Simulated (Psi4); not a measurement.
**C2H5F (SMILES CCF): wB97X/aug-cc-pVDZ**

What is the vertical electron affinity of C2H5F at wB97X/aug-cc-pVDZ? 

The calculation is run with Psi4 1.11.

1 further run of the same task is left out (set aside as unsound or not needed).

**Experimental background.**

NIST CCCBDB quotes, for the gas: dipole moment 1.96 D.

How close the calculation comes is told below.

## 1. The structure to begin with

C2H5F has 8 atoms, charge 0, and is taken as a singlet. SMILES: `CCF`. The shape is that of a PBE0-D4/def2-TZVP optimisation.

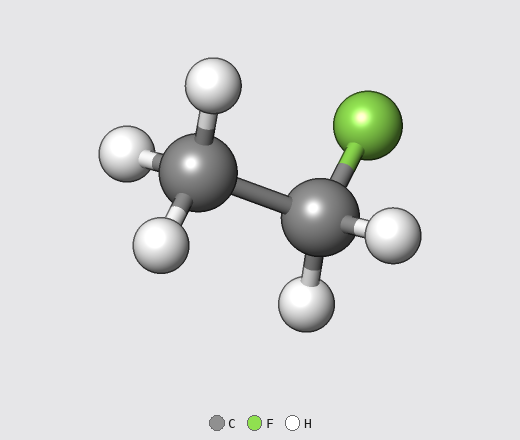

The structure, seen from a chosen angle (carbon grey, fluorine green, hydrogen white).

## 2. The energy at wB97X/aug-cc-pVDZ

The input, c2h5f.dat:

```
memory 1600 mb

molecule {
  0 1
  C     -0.81579477     1.07128574    -0.50002153
  C      0.71507237    -1.13213492     0.43558187
  F      3.14318146    -0.35224495     1.03273533
  H     -2.72857555     0.44862098    -0.96867361
  H      0.03514891     1.88689154    -2.19283820
  H     -0.94542998     2.53790219     0.94448512
  H      0.87683292    -2.61065664    -1.00117690
  H     -0.10639158    -1.95775627     2.14446121
  units au
  symmetry c1
}

set basis aug-cc-pVDZ
set reference rks
set puream true
set e_convergence 1e-09
set d_convergence 1e-08
set scf_type pk
set dft_radial_points 99
set dft_spherical_points 590

result, w = energy('wb97x', return_wfn=True)
oeprop(w, 'MAYER_INDICES', 'LOWDIN_CHARGES', 'WIBERG_LOWDIN_INDICES')
```

On the command line:

```sh
psi4 -n 1 c2h5f.dat c2h5f.out
```

c2h5f.out:

```text
[...]
  Running in c1 symmetry.
[...]
  Nuclear repulsion =   79.415969169576826
[...]
  Multiplicity = 1
[...]
  Nalpha       = 13
  Nbeta        = 13
[...]
    Number of basis functions: 114
[...]
   @RKS iter   1:  -178.89436787895897   -4.61553e-01   4.60894e-03 DIIS/ADIIS
[...]
   @RKS iter  11:  -179.03799131328554   -2.33058e-12   2.09025e-09 DIIS
[...]
    Orbital Energies [Eh]
    ---------------------
    Doubly Occupied:
       1A    -24.746896     2A    -10.345259     3A    -10.270151
       4A     -1.318334     5A     -0.899787     6A     -0.756539
       7A     -0.613869     8A     -0.612726     9A     -0.566312
      10A     -0.507366    11A     -0.500906    12A     -0.446971
      13A     -0.437224
[...]
  @RKS Final Energy:  -179.03799131328554
   => Energetics <=
    Nuclear Repulsion Energy =             79.4159691695768259
    One-Electron Energy =                -402.1237645463677381
    Two-Electron Energy =                 159.8506228047675108
    DFT Exchange-Correlation Energy =     -16.1808187412621720
    Empirical Dispersion Energy =           0.0000000000000000
    VV10 Nonlocal Energy =                  0.0000000000000000
    Total Energy =                       -179.0379913132855449
[...]
 Multipole Moments:
 ------------------------------------------------------------------------------------
     Multipole            Electronic (a.u.)      Nuclear  (a.u.)        Total (a.u.)
 ------------------------------------------------------------------------------------
 L = 1.  Multiply by 2.5417464519 to convert [e a0] to [Debye]
 Dipole X            :          4.5540825           -5.2858605           -0.7317780
 Dipole Y            :         -0.7708065            0.6205919           -0.1502146
 Dipole Z            :          1.5833436           -1.7809000           -0.1975564
 Magnitude           :                                                    0.7727172
[...]
```

It took 25 s on 1 thread of AMD EPYC 9R45 (Zen 5), shared host; peak memory 0.84 GiB.

## 3. The doublet anion: energy and gradient at U-wB97X/aug-cc-pVDZ

The input, input.json:

```json
{
  "schema_name": "qcschema_input",
  "schema_version": 1,
  "molecule": {
    "schema_name": "qcschema_molecule",
    "schema_version": 2,
    "symbols": ["C", "C", "F", "H", "H", "H", "H", "H"],
    "geometry": [-0.81579477, 1.07128574, -0.50002153, 0.71507237, -1.13213492, 0.43558187, 3.14318146, -0.35224495, 1.03273533, -2.72857555, 0.44862098, -0.96867361, 0.03514891, 1.88689154, -2.1928382, -0.94542998, 2.53790219, 0.94448512, 0.87683292, -2.61065664, -1.0011769, -0.10639158, -1.95775627, 2.14446121],
    "molecular_charge": -1,
    "molecular_multiplicity": 2,
    "fix_symmetry": "c1",
    "fix_com": true,
    "fix_orientation": true
  },
  "driver": "gradient",
  "model": {
    "method": "wb97x",
    "basis": "aug-cc-pVDZ"
  },
  "keywords": {
    "reference": "uks",
    "puream": true,
    "e_convergence": 1e-09,
    "d_convergence": 1e-08,
    "scf_type": "pk",
    "dft_radial_points": 99,
    "dft_spherical_points": 590,
    "maxiter": 100,
    "scf_properties": ["MULLIKEN_CHARGES", "LOWDIN_CHARGES", "WIBERG_LOWDIN_INDICES"]
  }
}
```

On the command line:

```sh
psi4 --qcschema input.json -n 1 --memory 1600MB
```

stdout:

```text
[...]
  Running in c1 symmetry.
[...]
  Nuclear repulsion =   79.415969169576840
[...]
  Multiplicity = 2
[...]
  Nalpha       = 14
  Nbeta        = 13
[...]
    Number of basis functions: 114
[...]
   @UKS iter   1:  -178.53997979914379   -1.07164e-01   6.77043e-03 ADIIS/DIIS
[...]
   @UKS iter  27:  -179.00556685628254   -1.72236e-11   2.98252e-09 DIIS
[...]
   @S^2 Observed:                7.504376675E-01
[...]
  @UKS Final Energy:  -179.00556685628254
   => Energetics <=
    Nuclear Repulsion Energy =             79.4159691695768402
    One-Electron Energy =                -405.4964083685111405
    Two-Electron Energy =                 163.2668552087020544
    DFT Exchange-Correlation Energy =     -16.1919828660502816
    Empirical Dispersion Energy =           0.0000000000000000
    VV10 Nonlocal Energy =                  0.0000000000000000
    Total Energy =                       -179.0055668562825417
[...]
 Multipole Moments:
 ------------------------------------------------------------------------------------
     Multipole            Electronic (a.u.)      Nuclear  (a.u.)        Total (a.u.)
 ------------------------------------------------------------------------------------
 L = 1.  Multiply by 2.5417464519 to convert [e a0] to [Debye]
 Dipole X            :        -22.6642703           24.8158835            2.1516132
 Dipole Y            :          4.5354219           -3.2302978            1.3051241
 Dipole Z            :         -7.4097036            7.8342376            0.4245341
 Magnitude           :                                                    2.5520614
[...]
  Mulliken Charges: (a.u.)
   Center  Symbol    Alpha    Beta     Spin     Total
       1     C     1.46721  2.60934 -1.14213  1.92344
       2     C     1.70054  2.45574 -0.75520  1.84372
       3     F     4.77710  4.72847  0.04863 -0.50556
       4     H     2.11059  0.61921  1.49138 -1.72980
       5     H     0.68519  0.62464  0.06056 -0.30983
       6     H     0.68525  0.62472  0.06053 -0.30997
       7     H     1.28712  0.66896  0.61816 -0.95607
       8     H     1.28699  0.66892  0.61807 -0.95591
   Total alpha = 14.00000, Total beta = 13.00000, Total charge = -1.00000
[...]
  -Total Gradient:
     Atom            X                  Y                   Z
    ------   -----------------  -----------------  -----------------
       1       -0.001188492239     0.000740767350    -0.000467942350
       2        0.015543257473     0.003573562368     0.004077047567
       3       -0.018792593114    -0.005614724566    -0.004703754502
       4        0.003883741861     0.001418972725     0.000919012834
       5       -0.001799692374    -0.001368539108     0.004643164478
       6        0.000897104419    -0.003188618654    -0.004023222309
       7       -0.000096330405     0.002769167580     0.002409644093
       8        0.001545302741     0.001674607694    -0.002857436688
[...]
```

The result, in JSON:

```text
{
 "driver": "gradient",
 "model": {
  "method": "wb97x",
  "basis": "aug-cc-pVDZ"
 },
 "success": true,
 "return_result": [-0.001188492238850647, 0.0007407673495223518, -0.0004679423504927033, 0.015543257473075684, 0.003573562367803207, 0.0040770475665151806, -0.018792593114264372, -0.005614724565571334, -0.0047037545016427665, 0.003883741860556081, 0.00141897272453095, 0.0009190128339254568, -0.001799692373862287, -0.0013685391080628523, 0.0046431644780113995, 0.0008971044190191051, -0.0031886186540964617, -0.004023222308723623, -9.633040475907559e-05, 0.0027691675799842302, 0.0024096440933895347, 0.0015453027406280365, 0.001674607694189277, -0.0028574366884902697],
 "properties": {
  "calcinfo_nbasis": 114,
  "calcinfo_nmo": 114,
  "calcinfo_nalpha": 14,
  "calcinfo_nbeta": 13,
  "calcinfo_natom": 8,
  "nuclear_repulsion_energy": 79.41596916957684,
  "return_energy": -179.00556685628254,
  "return_gradient": [-0.001188492238850647, 0.0007407673495223518, -0.0004679423504927033, 0.015543257473075684, 0.003573562367803207, 0.0040770475665151806, -0.018792593114264372, -0.005614724565571334, -0.0047037545016427665, 0.003883741860556081, 0.00141897272453095, 0.0009190128339254568, -0.001799692373862287, -0.0013685391080628523, 0.0046431644780113995, 0.0008971044190191051, -0.0031886186540964617, -0.004023222308723623, -9.633040475907559e-05, 0.0027691675799842302, 0.0024096440933895347, 0.0015453027406280365, 0.001674607694189277, -0.0028574366884902697],
  "scf_one_electron_energy": -405.49640836851114,
  "scf_two_electron_energy": 163.26685520870205,
  "scf_xc_energy": -16.19198286605028,
  "scf_dipole_moment": [2.1516131787184243, 1.3051240617806004, 0.42453407190434067],
  "scf_total_energy": -179.00556685628254,
  "scf_total_gradient": [-0.001188492238850647, 0.0007407673495223518, -0.0004679423504927033, 0.015543257473075684, 0.003573562367803207, 0.0040770475665151806, -0.018792593114264372, -0.005614724565571334, -0.0047037545016427665, 0.003883741860556081, 0.00141897272453095, 0.0009190128339254568, -0.001799692373862287, -0.0013685391080628523, 0.0046431644780113995, 0.0008971044190191051, -0.0031886186540964617, -0.004023222308723623, -9.633040475907559e-05, 0.0027691675799842302, 0.0024096440933895347, 0.0015453027406280365, 0.001674607694189277, -0.0028574366884902697],
  "scf_iterations": 27
 }
}
```

Wall time 92 s (1 thread of AMD EPYC 9R45 (Zen 5), shared host); peak memory 0.85 GiB.

## 4. Outcome

Level: wB97X/aug-cc-pVDZ.

| quantity | value |
| --- | --- |
| singlet C2H5F: total energy | -179.03799 Eh |
| singlet C2H5F: dipole moment | 1.96 D |
| singlet C2H5F: HOMO energy | -11.90 eV |
| singlet C2H5F: LUMO energy | 1.18 eV |
| singlet C2H5F: HOMO–LUMO gap | 13.08 eV |
| doublet anion: total energy | -179.00557 Eh |
| doublet anion: HOMO energy (highest over α and β) | 0.81 eV |
| doublet anion: LUMO energy (lowest over α and β) | 3.59 eV |
| doublet anion: ⟨S²⟩ | 0.750 |
| doublet anion: largest force on an atom | 1.037 eV/Å |
| vertical electron affinity (to the doublet anion) | -0.882 eV |

In words: The anion lies 0.88 eV (20.3 kcal/mol) above the neutral: the electron isn't bound at this level, and such a value depends on the basis. At wB97X/aug-cc-pVDZ: Experiment gives 1.96 D for the dipole moment (NIST CCCBDB), so the computed value is within 0.01 D. Mulliken charges (doublet anion) run from -1.73 on H4 to +1.92 on C1; in a basis this large or diffuse they mean little. The HOMO (doublet anion) lies at positive energy, 0.81 eV; only total energies tell whether the electron is bound.
